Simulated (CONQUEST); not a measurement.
## Band-structure run, with input and output: HfCo

HfCo (Pm-3m, 2 atoms in the cell), computed with Kohn-Sham DFT of a periodic cell, WC, PseudoDojo NC PBEsol, spin-polarised (CONQUEST 1.3).

The structure derives from an entry of the Crystallography Open Database. It belongs to a series of runs on one base structure; here: volume scaled by 1.15.

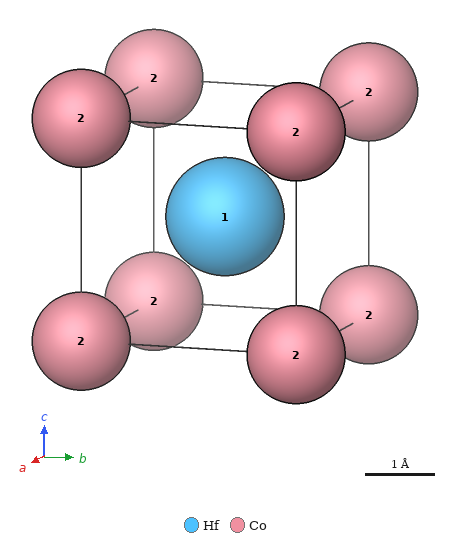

**Figure 1.** The structure (spheres-only view of the cell of the calculation, seen slightly off an axis; atoms are numbered from 1 in the order of the input).

**Key numbers**

```json
{"quantity": "outcome", "value": "converged"}
{"quantity": "space group (tolerance 0.01 Å)", "value": "Pm-3m (221)"}
{"quantity": "electrons treated", "value": "29"}
{"quantity": "Fermi energy of the self-consistent step", "value": "−6.272 eV"}
{"quantity": "gap on the band path", "value": "0.00 eV"}
{"quantity": "net moment of the cell", "value": "−0.91 μB"}
{"quantity": "hardware", "value": "1 thread of AMD EPYC (Zen 5), 16 GiB of memory available, shared host"}
{"quantity": "wall time", "value": "6.5 s"}
{"quantity": "peak memory", "value": "0.4 GiB"}
```

**Remarks**

Further notes kept with the run: read_and_write: Functional in input file differs to pseudopotential but proceeding: 104 -116133. Points of doubt noted for this run: potential of other functional; small atomic basis. Spin–orbit coupling is left out, which matters for Hf.

**Input file**
```
IO.Title HfCo
IO.Coordinates coords.dat
IO.FractionalAtomicCoords T
IO.Iprint 2
IO.Iprint_init 1
General.NumberOfSpecies 2
General.PseudopotentialType hamann
General.FunctionalType 104
General.DifferentFunctional T
AtomMove.TypeOfRun static
AtomMove.FullStress T
Grid.GridCutoff 150
DM.SolutionMethod diagon
Diag.MPMesh F
Diag.kT 0.00099223
minE.SCTolerance 1e-6
SC.MaxIters 100
Spin.SpinPolarised T
Spin.FixSpin F
SC.LinearMixingFactor 0.3
SC.MaxPulay 8
minE.SelfConsistent F
General.LoadRho T
Diag.KspaceLines T
Diag.NumKptLines 6
Diag.NumKpts 10
IO.writeDOS T
%block ChemicalSpeciesLabel
1 178.490 Hf
2 58.930 Co
%endblock
%block Hf
Atom.SpinNeUp 6.0000
Atom.SpinNeDn 6.0000
%endblock
%block Co
Atom.SpinNeUp 8.0200
Atom.SpinNeDn 8.9800
%endblock
%block Diag.KpointLines
0.000000 0.000000 0.000000
0.000000 0.500000 0.000000
0.000000 0.500000 0.000000
0.500000 0.500000 0.000000
0.500000 0.500000 0.000000
0.000000 0.000000 0.000000
0.000000 0.000000 0.000000
0.500000 0.500000 0.500000
0.500000 0.500000 0.500000
0.000000 0.500000 0.000000
0.500000 0.500000 0.000000
0.500000 0.500000 0.500000
%endblock
```

Command:
```bash
Conquest (self-consistent run, then this one in the same folder)
```

**Output**
```
Simulation cell dimensions:     6.2642 a0 x     6.2642 a0 x     6.2642 a0

      Atomic coordinates (a0)
         Atom         X         Y         Z  Species
            1    3.1321    3.1321    3.1321        1
            2    0.0000    0.0000    0.0000        2
    Using
        This calculation includes non-local pseudopotentials,
         with a maximum core radius of      8.18838327

    Job title: HfCo
    Job to be run: static calculation

    Ground state search:
      Support functions represented with PAO basis
      1:1 PAO to SF mapping
      Spin-polarised electrons; population difference free
      Solving for the K matrix using diagonalisation
      Using Fermi-Dirac smearing

    Integration grid size:     36 x   36 x   36

    Integration grid spacing:  0.174 a0 x 0.174 a0 x 0.174 a0

    Number of species:  2
    --------------------------------------------------------
    |   #  mass (au)  Charge (e)  SF Rad (a0)  NSF  Label  |
    --------------------------------------------------------
    |   1    178.490      12.000        8.526   16  Hf     |
    |   2     58.930      17.000        6.960   16  Co     |
    --------------------------------------------------------

    The functional used will be GGA WC

           radial cut-off to be used is taken to be max PAO cut-off radius for this species:    8.188383

           greatest ang. mom. for making density from PAOs:  2

           radial cut-off to be used is taken to be max PAO cut-off radius for this species:    6.703416

           greatest ang. mom. for making density from PAOs:  2
    Minimum blocs/proc is      729. Maximum blocs/proc is      729
    set_atom_dens: In set_atomic_density, electrons (spin=1):      14.020000000000
    set_atom_dens: In set_atomic_density, electrons (spin=2):      14.980000000000
 matrix_size & matrix_size_padH =           32          32

    Screened ion int: energy:    -158.449079838986 Ha

          Harris-Foulkes Energy            :      -209.418013356210423 Ha
          GroundState Energy (E-(1/2)TS)   :      -209.418160854108294 Ha
          Free Energy (E-TS)               :      -209.418308352006136 Ha
          DFT Total Energy                 :      -209.028043125306340 Ha
          Total number of electrons        :        29.000041765605737
          Number of electrons spin up      :        14.045687662133442
          Number of electrons spin down    :        14.954354103472294
          Spin polarisation (NeUP - NeDN)  :        -0.908666441338852
      | Number of electrons (u/d)=        14.045688       14.954354
      |* band energy as 2Tr[K.H] =       -38.829383212835779 Ha
      |  screened ion-ion energy =      -158.449079838986336 Ha
      |  Ha correction           =        -0.066636717048600 Ha
      |  XC correction           =       -12.072913587339714 Ha
      | GS Energy as E-(1/2)TS   =      -209.418160854108294 Ha
      | Free Energy as E-TS      =      -209.418308352006136 Ha
      |* Harris-Foulkes energy   =      -209.418013356210423 Ha
      |* DFT total energy        =      -209.028043125306340 Ha
      |  estimated accuracy      =        -0.389970230904083 Ha
    get_E_and_F: Change in energy during last step of electronic optimisation:  0.00000E+00

    BIBLIOGRAPHY: Please consider citing the following references in the conquest.bib file

    CONQUEST:         Bowler2002pt, Miyazaki2004, Nakata2020
    Basis:            Bowler2019
    DM:               Bowler:2006xr
    Pseudopotentials: Hamann2013, Bowler2019
    XC functional:    Wu2006

    Warnings written to file Conquest_warnings; please check
```

**File coords.dat**
```
    6.2642337533     0.0000000000     0.0000000000
    0.0000000000     6.2642337533     0.0000000000
    0.0000000000     0.0000000000     6.2642337533
2
  0.5000000000   0.5000000000   0.5000000000 1 T T T
  0.0000000000   0.0000000000   0.0000000000 2 T T T
```
